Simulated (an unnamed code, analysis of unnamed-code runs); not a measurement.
# monolayer RhCl3 with a Pd adatom (hollow): binding, spin and levels, part 3 of 3

What does the Pd adatom (hollow) do on monolayer RhCl3: height, moment, energy and levels? Model: a cell of 32 host atoms with 1 Pd put in.

unnamed code; plane-wave PAW DFT, PBE and PBE0; supercells relaxed in a periodic cell with vacuum, the primitive cell and the final single points with the Coulomb interaction cut along the normal.

So far. Step 4 (Band edges against the vacuum level): The band edges were searched for over the zone, on the density of this mesh. The valence top lies 6.57 eV and the conduction bottom 4.92 eV below the vacuum level: a gap of 1.65 eV. Step 5 (Relaxing the neutral defect): With the common shift of the atoms taken out, the largest displacement is 0.08 Å, and the sheet with its defect is 1.46 Å thicker than the perfect one.

## Step 6: Energies and states on the vacuum scale

Level of this step: plane-wave PAW DFT, PBE, Coulomb cut-off along the normal; single point of a defect in a monolayer on the structure relaxed with PBE (unnamed code).

Single points with the cut-off give energies without the images along the normal, and levels against the vacuum; the images in the plane remain.

The cell differs from the one that the last finished run ended in (c 22.000 → 37.000 Å).

File q0.point.pbe/input.yaml:

```yaml
crystal:
  lattice:
    - [12.14867648, -0.00349949, 0.0]
    - [-6.07232542, 10.52222489, 0.0]
    - [0.0, 0.0, 37.0]
  atoms:
    - { symbol: Rh, position: [0.34001737, 0.00604645, 0.49977342] }
    - { symbol: Rh, position: [0.00659237, 0.33972247, 0.49976299] }
[... 1 atom line left out ...]
    - { symbol: Cl, position: [0.17502744, 0.35036025, 0.53677936] }
    - { symbol: Cl, position: [0.35067335, 0.17450991, 0.53684251] }
[... 3 atom lines left out ...]
    - { symbol: Rh, position: [0.3399922, 0.50746677, 0.50006929] }
[... 8 atom lines left out ...]
    - { symbol: Rh, position: [0.50787433, 0.33949465, 0.50010576] }
    - { symbol: Cl, position: [0.50253635, 0.50211684, 0.53624664] }
[... 13 atom lines left out ...]
    - { symbol: Pd, position: [0.33487734, 0.33428527, 0.57347897] }
  periodic: [true, true, false]
basis:
  ecutwfc: 420
  xc_grid: 2
hamiltonian:
  xc: pbe
kpoints:
  mp_grid: { grid: [2, 2, 1] }
scf:
  occupations: { method: fermi_dirac, width: 0.01 }
  max_iter: 100
output:
  forces: true
  eigenvalues: true
  eigenstates: { localisation: true }
  populations: true
  band_densities: [{ bands: [v1, v1] }, { bands: [c1, c1] }]
  dos: { e_range: [-4, 4], de: 0.05, method: smearing }
  write_density: true
  write_potential: true
  volumetric_format: npy
checkpoint:
  write: "../q0.point.pbe.run"
  compress: false
  write_wavefunctions: false
  write_every: 100000
```

Run with:

```sh
$ dft run input.yaml --threads 8 --pin off --max-ram 13189MiB --backend cpu --events-out ev --progress --plain --runs-dir out
```

Numbers of over 12 decimals in the logs are rounded to 6 here.

The program printed:

```text
[...]
Crystal: 33 atoms, lattice volume = 4728.965 Å³
Basis set: ecut = 420 eV, 92321 PW (Γ), exchange–correlation on 180×180×500 points (8 copies of the dense FFT grid, shifted against one another)
Bands: 194, of which v1, the nominal top of the filled ones, is band 161 counted from 1 (160 counted from 0)
Symmetry: 1 space group operations
[...]
k-points: 4
[...]
SCF iter   1: F=—  HF=-84122.402242 eV  |F-HF|=—  |Δ(HF+E_count)|=         —  Δρ=1.91e-3  dr2=2.57e-1  ethr=1.77e-3  ⟨swp⟩=12.5  Hψ=4876  notcnv=0  defer=21
[...]
SCF iter  13: F=-84122.363727 eV  HF=-84122.363726 eV  |F-HF|=2.92e-7  |Δ(HF+E_count)|=   6.67e-7  Δρ=1.13e-6  dr2=3.95e-8  ethr=3.11e-11  ⟨swp⟩=44.2  Hψ=8924  notcnv=0
SCF 1 converged in 13 iterations: F = -84122.363727 eV  dr2 = 3.95e-8
[...]
WARN: The output density's exchange-correlation potential varies sharply where the density is thin. Do not read a vacuum level from v_tot or v_xc, or from such a field of the output density. [...]
SCF converged after 13 iterations
Free energy (F): -84122.363727 eV
[...]
Internal energy: -84122.363727 eV  (E = F + TS)
E sigma→0 (E₀):  -84122.363727 eV
Fermi energy:    -5.364569 eV
[...]
--- Forces (eV/Å), atoms counted from 1 ---
  atom   1  Rh     0.00636495     0.00322757    -0.00575601
  atom   2  Rh    -0.00398705     0.00293633    -0.00889591
  [... 1 atom left out ...]
  atom   4  Cl     0.00905691     0.00105053     0.01538255
  atom   5  Cl     0.00373828     0.00591539     0.00532678
  atom   6  Cl    -0.00201876    -0.00346611     0.00573032
  [... 2 atoms left out ...]
  atom   9  Rh     0.00313074    -0.00431003     0.00108446
  [... 1 atom left out ...]
  atom  11  Cl     0.00326355    -0.00040484     0.00064063
  [... 1 atom left out ...]
  atom  13  Cl    -0.00454777     0.00431839    -0.00101806
  [... 4 atoms left out ...]
  atom  18  Rh    -0.00267790    -0.00202996     0.00338757
  atom  19  Cl     0.00265525     0.00815820    -0.00898815
  atom  20  Cl     0.00508422    -0.00140397    -0.00295896
  [... 12 atoms left out ...]
  atom  33  Pd    -0.01151554    -0.01159899    -0.00745704
  max |Σ_I F_I| component: 1.03e-5 eV/Å
--- Band table (eV) ---
[...]
[... further k-points left out ...]
  ° read free of the cell's end (the report's vacuum.weakly_bound_levels)
--- Löwdin populations: 33 sites ---
  site symbol       q [e]
     0     Rh     16.3738
     1     Rh     16.3736
  [... 1 atom left out ...]
     3     Cl      7.2260
     4     Cl      7.2264
     5     Cl      7.1715
  [... 2 atoms left out ...]
     8     Rh     16.3517
  [... 1 atom left out ...]
    10     Cl      7.1811
  [... 1 atom left out ...]
    12     Cl      7.1760
  [... 4 atoms left out ...]
    17     Rh     16.3518
    18     Cl      7.2144
    19     Cl      7.1763
  [... 12 atoms left out ...]
    32     Pd     17.4030
  spilling = 0.004901 (of n_electrons = 322.000000)
--- Band densities, each state counted as filled ---
  window                                       electrons  max residual (eV)  cut levels
  bands: [v1, v1]                               2.000000             2.5e-9           0
  bands: [c1, c1]                               2.000000             1.1e-4           0
```

Elapsed: 2.6 min, on 8 threads of Arm Neoverse N1, shared host; peak memory 11 GiB; 20 min of CPU time.

With the cut-off the largest force on the relaxed structure is 0.018 eV/Å, so the structure stays at rest.

From eigenstates.tsv, first k-point; energies on the run's zero. The participation number counts the atoms that a state is spread over, of 33; bands count from 0.

| spin | band | energy (eV) | occupation | participation | largest share on | share |
| --- | --- | --- | --- | --- | --- | --- |
| both | 155 | -6.364 | 2.00 | 1.9 | Pd33 | 0.72 |
| both | 156 | -6.358 | 2.00 | 11.1 | Pd33 | 0.17 |
| both | 157 | -6.277 | 2.00 | 3.1 | Pd33 | 0.56 |
| both | 158 | -6.123 | 2.00 | 2.3 | Pd33 | 0.65 |
| both | 159 | -5.949 | 2.00 | 3.1 | Pd33 | 0.55 |
| both | 160 | -5.852 | 2.00 | 2.2 | Pd33 | 0.67 |
| both | 161 | -4.883 | 0.00 | 9.5 | Rh18 | 0.21 |
| both | 162 | -4.848 | 0.00 | 7.5 | Rh9 | 0.24 |
| both | 163 | -4.794 | 0.00 | 11.3 | Rh18 | 0.18 |
| both | 164 | -4.715 | 0.00 | 14.2 | Rh25 | 0.14 |
| both | 165 | -4.687 | 0.00 | 16.8 | Rh1 | 0.12 |

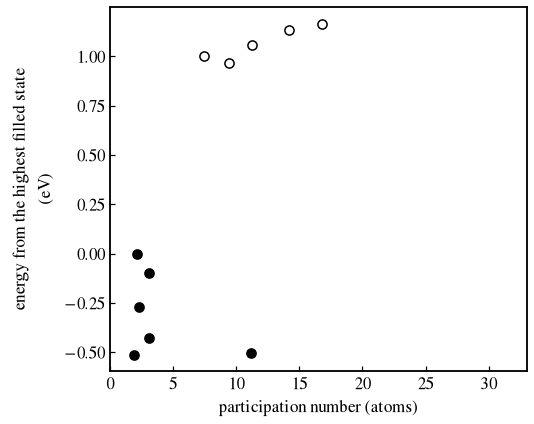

States next to the filling edge at the first k-point: energy against spread. Filled marks are occupied, open marks empty.

Under PBE at the first k-point of a 2×2×1 Γ-centred mesh, the highest filled state is spread over 2 of 33 atoms, and the lowest empty one, 0.97 eV above it, is spread over 9 of 33 atoms.

Löwdin populations of the atoms near the centre, and their excess over far atoms of the same element, which can also hold differences between inequivalent host sites (the log counts sites from 0):

| atom | distance from the centre (Å) | electrons | excess |
| --- | --- | --- | --- |
| Pd33 | 0.09 | 17.403 | - |
| Cl4 | 2.50 | 7.226 | 0.055 |
| Cl5 | 2.50 | 7.226 | 0.055 |
| Cl19 | 2.52 | 7.214 | 0.043 |
| Rh9 | 3.49 | 16.352 | 0.021 |
| Rh18 | 3.49 | 16.352 | 0.021 |
| Cl6 | 4.10 | 7.172 | 0.000 |
| Cl13 | 4.33 | 7.176 | 0.005 |

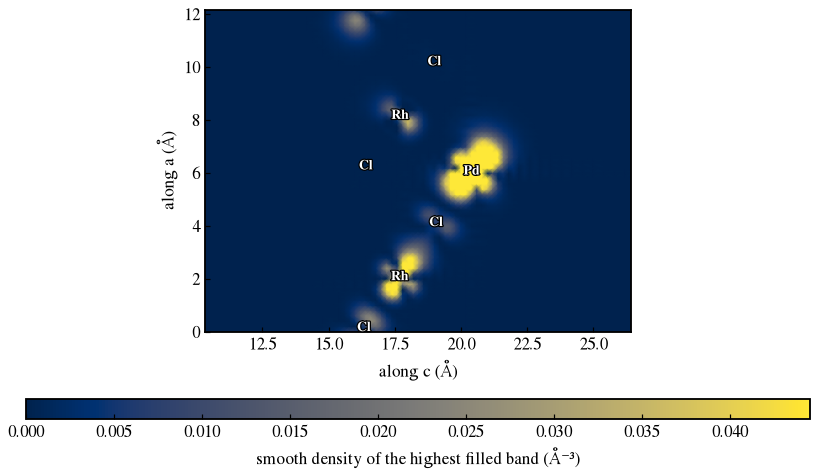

Smooth density of the highest filled band in the ca plane at fractional y = 0.333, through the centre, with atoms of Rh and Cl and Pd within 0.45 Å of it. The far vacuum is left out of the map.

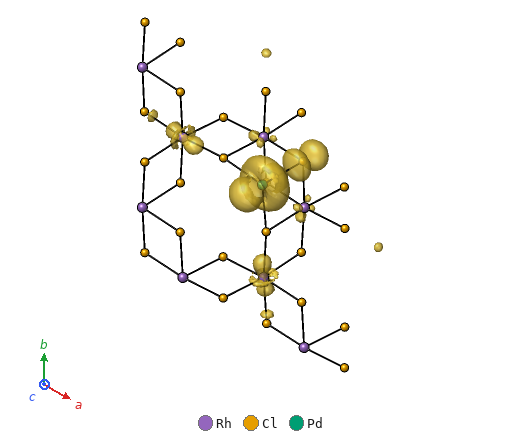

Surface of smooth density of the highest filled band = 0.024 Å⁻³, which holds about 70 % of the integral of its size.

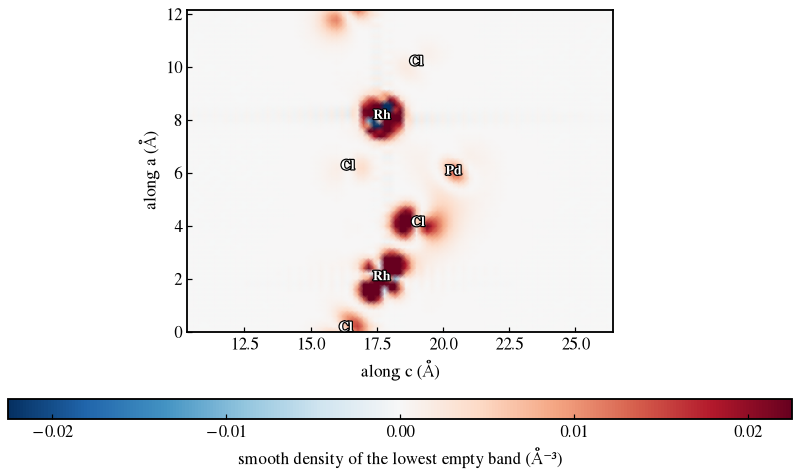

Smooth density of the lowest empty band in the ca plane at fractional y = 0.333, through the centre, with atoms of Rh and Cl and Pd within 0.45 Å of it. The far vacuum is left out of the map.

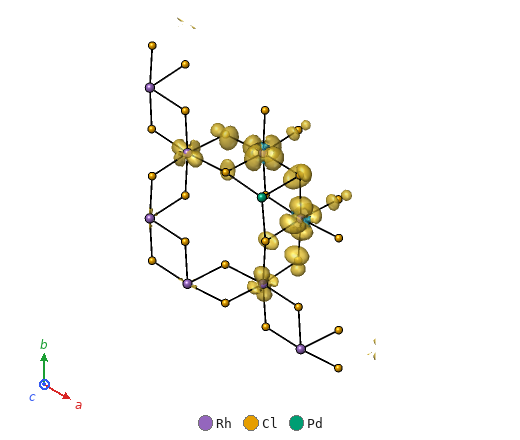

Surfaces of smooth density of the lowest empty band = ±0.036 Å⁻³, which hold about 50 % of the integral of its size. The two colours are the two signs.

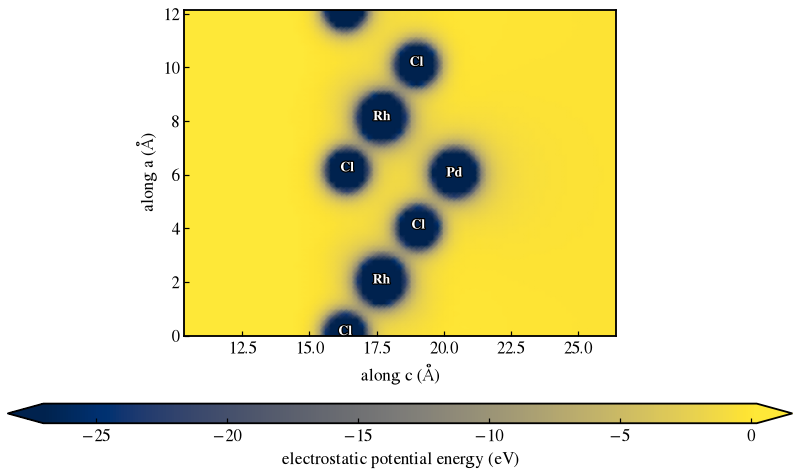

Electrostatic potential energy in the ca plane at fractional y = 0.333, through the centre, with atoms of Rh and Cl and Pd within 0.45 Å of it. With pseudopotentials it is smooth inside the atoms' cores, unlike the true potential. The far vacuum is left out of the map.

Formation energy from total energies, with Pd (fcc) as references:

| total moment (μB) | formation energy (eV) |
| --- | --- |
| 0 | 2.09 |
| 2 | 2.74 |

The spread-out valence states stand +0.21 eV from the perfect sheet's valence top: the adatom's dipole shifts the sheet against the zero of energy, so levels are read against the cell's own bands.

Levels in the gap that spread over about a quarter of the atoms at most (wider ones, and those within about 0.1 eV of an edge, are left out):

| spin | occupation | above the defect cell's own valence top (eV) | atoms it spreads over |
| --- | --- | --- | --- |
| both | 2.00 | 0.23 | 2.3 |
| both | 2.00 | 0.41 | 3.1 |
| both | 2.00 | 0.51 | 2.2 |
| both | 0.00 | 1.51 | 7.5 |

## Step 7: The same structures under PBE0

PBE0 on the structures relaxed with PBE shows how much of the energy belongs to the functional at a fixed structure; lattice and atoms are not at rest under it. Exact exchange opens the gap and binds carriers more tightly; the cell is sampled at its zone centre alone, to afford it.

q0.point.pbe0/input.yaml, as its differences from q0.point.pbe/input.yaml of step 6:

```diff
@@ -23,5 +23,5 @@
 hamiltonian:
-  xc: pbe
+  xc: pbe0
 kpoints:
-  mp_grid: { grid: [2, 2, 1] }
+  mp_grid: { grid: [1, 1, 1] }
 scf:
@@ -32,11 +32,4 @@
   eigenvalues: true
-  eigenstates: { localisation: true }
-  populations: true
-  band_densities: [{ bands: [v1, v1] }, { bands: [c1, c1] }]
-  dos: { e_range: [-4, 4], de: 0.05, method: smearing }
-  write_density: true
-  write_potential: true
-  volumetric_format: npy
 checkpoint:
-  write: "../q0.point.pbe.run"
+  write: "../q0.point.pbe0.run"
   compress: false
```

The program printed:

```text
[...]
Crystal: 33 atoms, lattice volume = 4728.965 Å³
Basis set: ecut = 420 eV, 92321 PW (Γ), exchange–correlation on 180×180×500 points (8 copies of the dense FFT grid, shifted against one another)
Bands: 194, of which v1, the nominal top of the filled ones, is band 161 counted from 1 (160 counted from 0)
Symmetry: 1 space group operations
[...]
k-points: 1
[...]
SCF iter   1: F=—  HF=-84122.387603 eV  |F-HF|=—  |Δ(HF+E_count)|=         —  Δρ=1.89e-3  dr2=2.56e-1  ethr=1.77e-3  ⟨swp⟩=20.0  Hψ=1048  notcnv=4
[...]
SCF iter   9: F=-84122.364423 eV  HF=-84122.364424 eV  |F-HF|=1.27e-6  |Δ(HF+E_count)|=   5.63e-5  Δρ=2.20e-5  dr2=2.77e-5  ethr=4.08e-8  ⟨swp⟩=7.0  Hψ=438  notcnv=0  defer=4
SCF 1 stopped early in 9 iterations: F = -84122.364423 eV  dr2 = 2.77e-5
[...]
Internal energy: -84160.346852 eV  (E = F + TS)
E sigma→0 (E₀):  -84160.346852 eV
Fermi energy:    -5.386723 eV
[...]
--- Forces (eV/Å), atoms counted from 1 ---
  atom   1  Rh    -0.03794673     0.04603851     0.07116440
  atom   2  Rh     0.05397897    -0.01429713     0.06665567
  [... 1 atom left out ...]
  atom   4  Cl    -0.25984382     0.13824021    -0.40561365
  atom   5  Cl     0.25623111    -0.15730481    -0.41578351
  atom   6  Cl     0.07010583     0.12150702     0.24516630
  [... 2 atoms left out ...]
  atom   9  Rh     0.04554814    -0.01733193     0.08664409
  [... 1 atom left out ...]
  atom  11  Cl    -0.07058158    -0.12853770    -0.22640660
  [... 1 atom left out ...]
  atom  13  Cl     0.16202025    -0.02424791    -0.23911092
  [... 4 atoms left out ...]
  atom  18  Rh    -0.03563501     0.02793828     0.08921923
  atom  19  Cl    -0.02679402    -0.04235953    -0.36096620
  atom  20  Cl    -0.10270759     0.12864245    -0.24114470
  [... 12 atoms left out ...]
  atom  33  Pd    -0.02446602    -0.03765487     0.15911881
  max |Σ_I F_I| component: 6.12e-4 eV/Å
--- Band table (eV) ---
[...]
the weakly bound empty levels are not read free of the cell's end (exact_exchange)
[key lines of the parts left out:]
Free energy (F): -84160.346852 eV
```

The job ended after 7.8 min (8 threads; peak memory 7.2 GiB; 59 min of CPU time).

Formation energy from total energies, with Pd (fcc) as references:

| total moment (μB) | formation energy (eV) |
| --- | --- |
| 0 | 1.99 |

Against PBE the formation energy goes from 2.09 to 1.99 eV; the hybrid's k-points are coarser too.

## Step 8: Results

| Item | Value |
| --- | --- |
| valence top of the perfect sheet below vacuum | 6.57 eV |
| gap of the perfect sheet (PBE) | 1.65 eV |
| largest displacement, common shift taken out | 0.08 Å |
| height of the adatom over the sheet's highest atom | 1.36 Å |
| shortest bond of the adatom | Cl 2.45 Å |
| formation energy, elements as references (PBE) | 2.09 eV |
| formation energy, elements as references (PBE0) | 1.99 eV |
| moment of the lowest state among those obtained | 0 μB |
| levels over 0.1 eV inside the gap, on about a quarter of the atoms or fewer | 4 |
| further levels over 0.1 eV inside the gap, spread wider | 1 |

**Reading.** Under PBE the neutral adatom costs 2.09 eV against the perfect sheet and the elements' reference phases, lowest with the moment held at 0 μB; the state with 2 μB lies 0.65 eV higher. The two ended in unlike structures (atoms up to 0.8 Å apart), and neither moment was tried on the other's structure, so this difference is not that of the spin alone. A positive value against the bulk element means that adatoms would rather gather into the element's own phase than spread over the sheet. 4 localised Kohn–Sham levels lie inside the gap, counting those on about a quarter of the atoms or fewer and clear of the band edges; the highest filled one is 0.51 eV above the defect cell's own valence top; the lowest empty one is 0.14 eV below the conduction bottom, placed one host gap above that top. 1 more level lies inside the gap, spread over more atoms. Across PBE and PBE0 the formation energy spans 0.09 eV on one structure. Not obtained: single point, charge 0, PBE0 at 2 μB (time limit). Limits: the images lie 12.1 Å apart in the plane; Kohn–Sham levels are not transition levels, and excitons, strong in sheets, are left out; a free-standing sheet, no substrate.

[Logs are printed without paths, hosts, clocks, repeated set-up lines and the standing remarks that a program may print on its own settings, such as how far it seeks lower states.]

[Hosts, paths, dates, database ids (printed as entryN), source tags and the programs' standing remarks are cut or masked in the printed files.]

[Maps of the electrostatic potential energy from the unnamed code leave out the sawtooth potential of an applied field or a dipole correction, so their vacuum need not be flat.]
